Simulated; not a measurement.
## ThCl$_{4}$: geometry relaxation (part 1 of 2)

ThCl$_{4}$ (10 atoms in the cell), computed with DFT PBEsol, scalar-relativistic, plane waves, PAW, no spin polarisation.

The structure derives from a Materials Project entry. It belongs to a series of runs on one base structure; here: volume 26.628 Å³/atom.

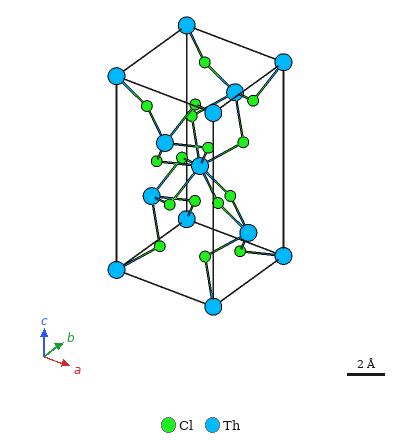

Fig. 1: The starting structure (ball-and-stick view of the cell 2 times as large as that of the calculation, set on its symmetry axes, seen at an oblique angle).

### Summary

```tsv
quantity	value
outcome	converged
space group (tolerance 0.01 Å)	I4₁/a (88)
electrons treated	80
free energy	−34620.4930 eV
Fermi energy	6.087 eV
gap on the k-point mesh	3.68 eV
pressure	−0.15 GPa
final volume	266.28 Å³
largest force (length of the vector) at the end	0.039 eV/Å
final cell	a = 7.822 Å, b = 7.822 Å, c = 7.822 Å, α = 131.05°, β = 131.05°, γ = 71.73°
hardware	8 threads of Arm Neoverse V1, 24 GiB of memory available, shared host
wall time	8.3 s (CPU time 60 s)
peak memory	1.1 GiB
```

### Notes

Spin–orbit coupling is left out, which matters for Th.

### The input
```yaml
crystal:
  lattice:
    - [-3.2699599667, 3.2699599667, 6.2256955623]
    - [3.2699599667, -3.2699599667, 6.2256955623]
    - [3.2699599667, 3.2699599667, -6.2256955623]
  atoms:
    - { symbol: Cl, position: [0.4084460817, 0.278198238, 0.5396264114] }
    - { symbol: Cl, position: [0.1311803297, 0.5915539183, 0.8697521563] }
    - { symbol: Cl, position: [0.028198238, 0.9885718266, 0.3697521563] }
    - { symbol: Cl, position: [0.6188196703, 0.6584460817, 0.6302478437] }
    - { symbol: Cl, position: [0.721801762, 0.2614281734, 0.1302478437] }
    - { symbol: Cl, position: [0.3415539183, 0.971801762, 0.9603735886] }
    - { symbol: Cl, position: [0.0114281734, 0.3811803297, 0.0396264114] }
    - { symbol: Cl, position: [0.7385718266, 0.8688196703, 0.4603735886] }
    - { symbol: Th, position: [0.75, 0.25, 0.5] }
    - { symbol: Th, position: [0.0, 0.0, 0.0] }
basis:
  ecutwfc: 420
  ecutrho_ratio: 4
kpoints:
  mp_grid: { grid: [4, 4, 4] }
hamiltonian:
  xc: pbesol
scf:
  occupations: { method: gaussian, width: 0.05 }
output:
  forces: true
  stress: true
  eigenvalues: true
relax:
  f_tol: 0.04
  max_steps: 40
  cell: { stress_tol: 0.4, fix: [volume] }
```

Launched with:
```bash
dft run input.yaml --threads 8 --pin off --max-ram 12288MiB --backend cpu --events-out ev --progress --plain --runs-dir out
```

### What the program printed
```
Engine: dft, aarch64-unknown-linux-gnu
Pseudopotentials: kind: paw
Pseudopotential: Cl, paw, valence charge 7, recommended cutoff 420 eV (normal), Cl.paw
Pseudopotential: Th, paw, valence charge 12, recommended cutoff 420 eV (normal), Th.paw
Functional definition: PBEsol
  exchange = pbesol_x
  correlation = pbesol_c
Crystal: 10 atoms, lattice volume = 266.276 Å³
Basis set: ecut = 420 eV, 5157 PW (Γ), exchange–correlation on 108×108×108 points (8 copies of the dense FFT grid, shifted against one another)
Bands: 50, of which v1, the nominal top of the filled ones, is band 40 counted from 1 (39 counted from 0)
Symmetry: 8 space group operations
Space group: I41/a (ITA 88), of the structure as read, at distance tolerance 6.4e-5 Å
k-points: 14 of 64
Non-local potential: Cl, projectors of the file, l = 0: 2, l = 1: 2, l = 2: 2
Non-local potential: Th, projectors of the file, l = 0: 3, l = 1: 2, l = 2: 2, l = 3: 3
PAW form: soft (Blöchl's): semilocal exchange-correlation on the pseudo side does not see the compensation charge
PAW frozen core: Cl, regenerated for the run's functional, and the local potential with it (the file was generated under x = pbe(κ = 0.804, μ = 0.2195149727645171), c = pbe(β = 0.06672455060314922))
PAW frozen core: Th, regenerated for the run's functional, and the local potential with it (the file was generated under x = pbe(κ = 0.804, μ = 0.2195149727645171), c = pbe(β = 0.06672455060314922))
PAW one-centre angular grid: Cl, 110 points (default); XC on 64 Gauss nodes
PAW one-centre angular grid: Th, 590 points (default); XC on 64 Gauss nodes
Initial density: superposition of atomic densities (neutral atoms: chi_scale 0, normalization atom), corrected by the library's trained network
Initial wavefunctions: pseudopotential atomic-orbital guess
Functional: x = pbesol(κ = 0.804, μ = 0.12345679012345678), c = pbesol(β = 0.046)
SCF iter   1: F=—  HF=-34620.410177 eV  |F-HF|=—  |Δ(HF+E_count)|=         —  Δρ=5.50e-3  dr2=9.79e-2  ethr=1.77e-3  ⟨swp⟩=5.1  Hψ=2646  notcnv=0
preconditioner: auto → Resta (q_TF=auto, 2.233 Å⁻¹)  ε∞=4.6  [insulator: Δε(μ)=3.657 eV  Ē_g=10.493 eV  σ=0.050 eV  W_gap=1.00  n_scr=60 (ndim 8)  ℏωp=19.8 eV  f_vac=0.086  D(μ)=0.00/eV (n_scr^D=0)  ε∞_Penn≈4.6]
SCF iter   2: F=—  HF=-34620.394813 eV  |F-HF|=—  |Δ(HF+E_count)|=   1.54e-2  Δρ=2.26e-3  dr2=8.52e-3  ethr=1.22e-4  ⟨swp⟩=3.0  Hψ=1320  notcnv=0  defer=36
SCF iter   3: F=—  HF=-34620.398750 eV  |F-HF|=—  |Δ(HF+E_count)|=   3.94e-3  Δρ=8.84e-4  dr2=1.25e-3  ethr=1.07e-5  ⟨swp⟩=2.8  Hψ=1257  notcnv=0  defer=36
SCF iter   4: F=—  HF=-34620.399868 eV  |F-HF|=—  |Δ(HF+E_count)|=   1.12e-3  Δρ=1.02e-4  dr2=3.60e-5  ethr=1.57e-6  ⟨swp⟩=3.0  Hψ=1476  notcnv=0  defer=36
SCF iter   5: F=—  HF=-34620.399779 eV  |F-HF|=—  |Δ(HF+E_count)|=   8.90e-5  Δρ=2.87e-5  dr2=3.49e-6  ethr=4.50e-8  ⟨swp⟩=2.0  Hψ=1006  notcnv=0  defer=36
SCF iter   6: F=—  HF=-34620.399786 eV  |F-HF|=—  |Δ(HF+E_count)|=   7.54e-6  Δρ=7.58e-6  dr2=2.91e-7  ethr=4.37e-9  ⟨swp⟩=2.0  Hψ=1075  notcnv=0  defer=36
SCF iter   7: F=-34620.399787 eV  HF=-34620.399787 eV  |F-HF|=2.72e-8  |Δ(HF+E_count)|=   6.94e-7  Δρ=2.21e-6  dr2=1.88e-8  ethr=1.25e-10  ⟨swp⟩=11.2  Hψ=3168  notcnv=0
SCF 1 converged in 7 iterations: F = -34620.399787 eV  dr2 = 1.88e-8
  greatest PAW one-centre occupation: 0.980 electrons in one spin orbital (limit 2), on the Th atom at site 9 (counted from 0), in its partial waves of l = 0
relax step   1: F+E_penalty+E_count = -34620.39978695 eV  Δ(F+E_penalty+E_count) = +0.000e0 eV  max|allowed force component| = 3.206e-1 eV/Å  Δτ_max = 0.0000 Å  P = +2.133 GPa  Ω = 266.276 Å³  fix = [volume]  reactions: volume +2.133 GPa  (7 SCF iters, dr2 threshold 1.00e-7 eV, accepted)
Basis set: ecut = 420 eV, 5229 PW (Γ), exchange–correlation on 108×108×108 points (8 copies of the dense FFT grid, shifted against one another)
Initial density: handed on by an earlier stage of this run
Initial wavefunctions: those handed on with the density
iter 1 solved again at ethr=1.27e-4 eV; its pass at ethr=3.10e-3 eV (dr2=1.02e-1 eV) is discarded
SCF iter   1: F=—  HF=-34620.436087 eV  |F-HF|=—  |Δ(HF+E_count)|=         —  Δρ=4.96e-3  dr2=1.06e-1  ethr=1.27e-4  ⟨swp⟩=1.5  Hψ=3716  notcnv=0
preconditioner: auto → Resta (q_TF=auto, 2.233 Å⁻¹)  ε∞=4.6  [insulator: Δε(μ)=3.731 eV  Ē_g=10.441 eV  σ=0.050 eV  W_gap=1.00  n_scr=60 (ndim 8)  ℏωp=19.8 eV  f_vac=0.051  D(μ)=0.00/eV (n_scr^D=0)  ε∞_Penn≈4.6]
SCF iter   2: F=—  HF=-34620.410067 eV  |F-HF|=—  |Δ(HF+E_count)|=   2.60e-2  Δρ=2.24e-3  dr2=1.20e-2  ethr=1.27e-4  ⟨swp⟩=3.2  Hψ=1316  notcnv=0
SCF iter   3: F=—  HF=-34620.407503 eV  |F-HF|=—  |Δ(HF+E_count)|=   2.56e-3  Δρ=8.32e-4  dr2=1.87e-3  ethr=1.51e-5  ⟨swp⟩=2.1  Hψ=1231  notcnv=0
SCF iter   4: F=—  HF=-34620.407246 eV  |F-HF|=—  |Δ(HF+E_count)|=   2.57e-4  Δρ=1.37e-4  dr2=7.90e-5  ethr=2.33e-6  ⟨swp⟩=2.0  Hψ=1232  notcnv=0
SCF iter   5: F=—  HF=-34620.407128 eV  |F-HF|=—  |Δ(HF+E_count)|=   1.18e-4  Δρ=4.17e-5  dr2=8.45e-6  ethr=9.87e-8  ⟨swp⟩=2.2  Hψ=1046  notcnv=0
SCF iter   6: F=-34620.407139 eV  HF=-34620.407139 eV  |F-HF|=7.10e-7  |Δ(HF+E_count)|=   1.02e-5  Δρ=9.32e-6  dr2=4.21e-7  ethr=1.25e-9  ⟨swp⟩=9.6  Hψ=3475  notcnv=0
SCF 2 converged in 6 iterations: F = -34620.407139 eV  dr2 = 4.21e-7
relax step   2: F+E_penalty+E_count = -34620.40713936 eV  Δ(F+E_penalty+E_count) = -7.352e-3 eV  max|allowed force component| = 3.328e-1 eV/Å  Δτ_max = 0.1070 Å  P = -1.791 GPa  Ω = 266.276 Å³  energy of the carried Pulay correction = +1.156e-17 eV  fix = [volume]  reactions: volume -1.791 GPa  (6 SCF iters, dr2 threshold 1.00e-6 eV, accepted)
iter 1 solved again at ethr=2.50e-5 eV; its pass at ethr=3.10e-3 eV (dr2=2.00e-2 eV) is discarded
SCF iter   1: F=—  HF=-34620.499189 eV  |F-HF|=—  |Δ(HF+E_count)|=         —  Δρ=2.35e-3  dr2=2.23e-2  ethr=2.50e-5  ⟨swp⟩=2.6  Hψ=3430  notcnv=0
preconditioner: auto → Resta (q_TF=auto, 2.233 Å⁻¹)  ε∞=4.7  [insulator: Δε(μ)=3.588 eV  Ē_g=10.339 eV  σ=0.050 eV  W_gap=1.00  n_scr=60 (ndim 8)  ℏωp=19.8 eV  f_vac=0.064  D(μ)=0.00/eV (n_scr^D=0)  ε∞_Penn≈4.7]
SCF iter   2: F=—  HF=-34620.493762 eV  |F-HF|=—  |Δ(HF+E_count)|=   5.43e-3  Δρ=1.03e-3  dr2=2.46e-3  ethr=2.50e-5  ⟨swp⟩=2.1  Hψ=1177  notcnv=0
SCF iter   3: F=—  HF=-34620.493210 eV  |F-HF|=—  |Δ(HF+E_count)|=   5.52e-4  Δρ=3.96e-4  dr2=4.54e-4  ethr=3.08e-6  ⟨swp⟩=2.0  Hψ=1178  notcnv=0
SCF iter   4: F=—  HF=-34620.492992 eV  |F-HF|=—  |Δ(HF+E_count)|=   2.18e-4  Δρ=6.90e-5  dr2=2.31e-5  ethr=5.68e-7  ⟨swp⟩=2.0  Hψ=1232  notcnv=0
SCF iter   5: F=—  HF=-34620.493003 eV  |F-HF|=—  |Δ(HF+E_count)|=   1.11e-5  Δρ=2.26e-5  dr2=2.60e-6  ethr=2.88e-8  ⟨swp⟩=2.6  Hψ=1081  notcnv=0
SCF iter   6: F=-34620.493007 eV  HF=-34620.493006 eV  |F-HF|=2.41e-7  |Δ(HF+E_count)|=   3.63e-6  Δρ=4.96e-6  dr2=1.08e-7  ethr=1.25e-9  ⟨swp⟩=7.6  Hψ=3164  notcnv=0
SCF 3 converged in 6 iterations: F = -34620.493007 eV  dr2 = 1.08e-7
relax step   3: F+E_penalty+E_count = -34620.49300665 eV  Δ(F+E_penalty+E_count) = -8.587e-2 eV  max|allowed force component| = 2.561e-2 eV/Å  Δτ_max = 0.0490 Å  P = -0.153 GPa  Ω = 266.276 Å³  energy of the carried Pulay correction = +5.781e-18 eV  fix = [volume]  reactions: volume -0.153 GPa  (6 SCF iters, dr2 threshold 1.00e-6 eV, accepted)
Initial wavefunctions: pseudopotential atomic-orbital guess (no wavefunctions were taken with the density)
iter 1 solved again at ethr=1.38e-7 eV; its pass at ethr=3.10e-3 eV (dr2=1.10e-4 eV) is discarded
SCF iter   1: F=—  HF=-34620.493177 eV  |F-HF|=—  |Δ(HF+E_count)|=         —  Δρ=1.39e-5  dr2=1.28e-7  ethr=1.38e-7  ⟨swp⟩=4.6  Hψ=5090  notcnv=0
preconditioner: auto → Resta (q_TF=auto, 2.233 Å⁻¹)  ε∞=4.6  [insulator: Δε(μ)=3.681 eV  Ē_g=10.416 eV  σ=0.050 eV  W_gap=1.00  n_scr=60 (ndim 8)  ℏωp=19.8 eV  f_vac=0.063  D(μ)=0.00/eV (n_scr^D=0)  ε∞_Penn≈4.6]
SCF iter   2: F=—  HF=-34620.493029 eV  |F-HF|=—  |Δ(HF+E_count)|=   1.48e-4  Δρ=7.48e-6  dr2=6.07e-8  ethr=1.60e-10  ⟨swp⟩=3.5  Hψ=1619  notcnv=0
SCF iter   3: F=—  HF=-34620.493031 eV  |F-HF|=—  |Δ(HF+E_count)|=   1.27e-6  Δρ=1.80e-6  dr2=1.38e-8  ethr=7.59e-11  ⟨swp⟩=2.0  Hψ=1123  notcnv=0
SCF iter   4: F=-34620.493031 eV  HF=-34620.493031 eV  |F-HF|=1.89e-8  |Δ(HF+E_count)|=  7.42e-10  Δρ=1.02e-6  dr2=1.93e-9  ethr=8.00e-12  ⟨swp⟩=4.5  Hψ=2413  notcnv=0
SCF 4 converged in 4 iterations: F = -34620.493031 eV  dr2 = 1.93e-9
relax step   4: F+E_penalty+E_count = -34620.49303062 eV  Δ(F+E_penalty+E_count) = -2.397e-5 eV  max|allowed force component| = 2.561e-2 eV/Å  Δτ_max = 0.0000 Å  P = -0.154 GPa  Ω = 266.276 Å³  fix = [volume]  reactions: volume -0.154 GPa  stress off target by 2.19e-1 GPa on what of the cell is left free  SCF on the basis re-selected at this cell (its energy is not comparable with the rows above)  (4 SCF iters)
```

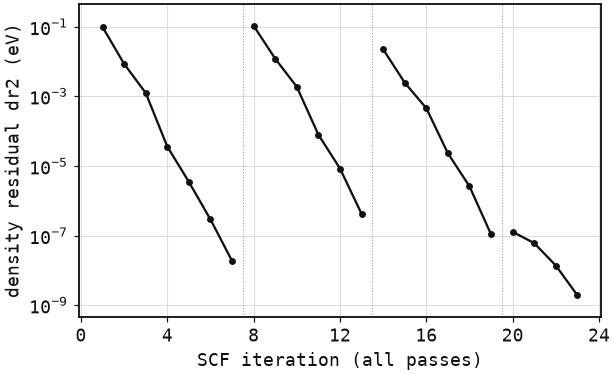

Fig. 2: Convergence of the self-consistent field: density residual dr2 against the SCF iteration. The dotted lines part the SCF passes of the relaxation: geometry steps, rejected trials and re-solves on a re-selected basis. The passes take 7, 6, 6 and 4 iterations.

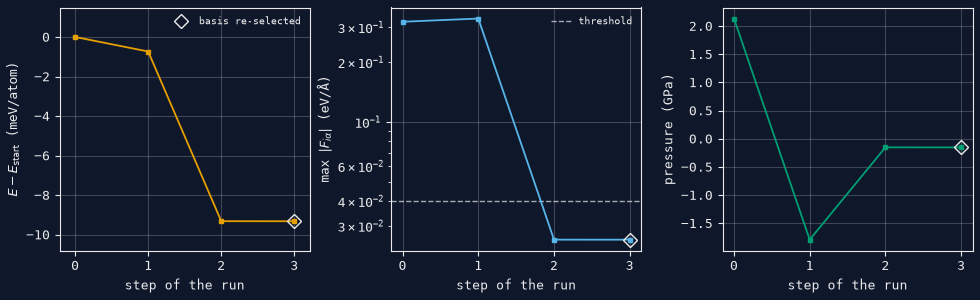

Fig. 3: Progress of the relaxation, step by step (the first geometry is step 0 here and step 1 in the log).

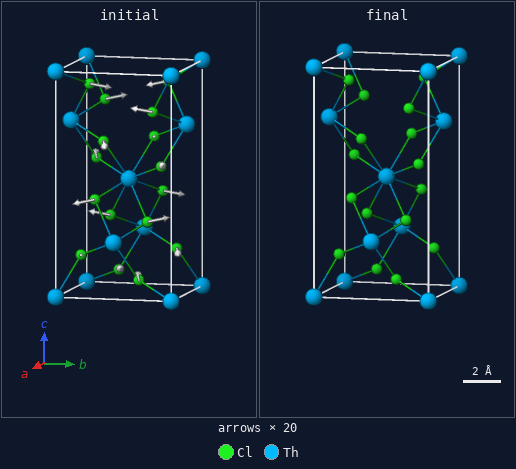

Fig. 4: Before (left) and after (right) the relaxation, at one scale (ball-and-stick view of the cell 2 times as large as that of the calculation, set on its symmetry axes, seen slightly off an axis). The white arrows give the displacements (without the part carried along by the change of the cell), magnified 20 times. After 2 geometry steps the energy has fallen by 9.3 meV per atom. The largest force component goes from 0.32 to 0.026 eV/Å. The pressure goes from 2.13 to −0.15 GPa. The largest moves relative to the cell, 0.064 Å, are those of 8 atoms (Cl1, Cl2, Cl3, Cl4 and others). Th stays in place. The drawn cell changes at constant volume: a = b 6.540 → 6.481 Å (−0.9 %), c 12.451 → 12.678 Å (+1.8 %). Distances before and after: Cl1–Th10 2.725 → 2.759 Å, Cl1–Th9 2.790 → 2.824 Å. The space group stays I4_1/a (No. 88). A last SCF at the same geometry on a re-selected plane-wave basis shifts the energy by next to nothing (0.0 meV per atom). (Atoms are counted from 1 in the order of the input.)
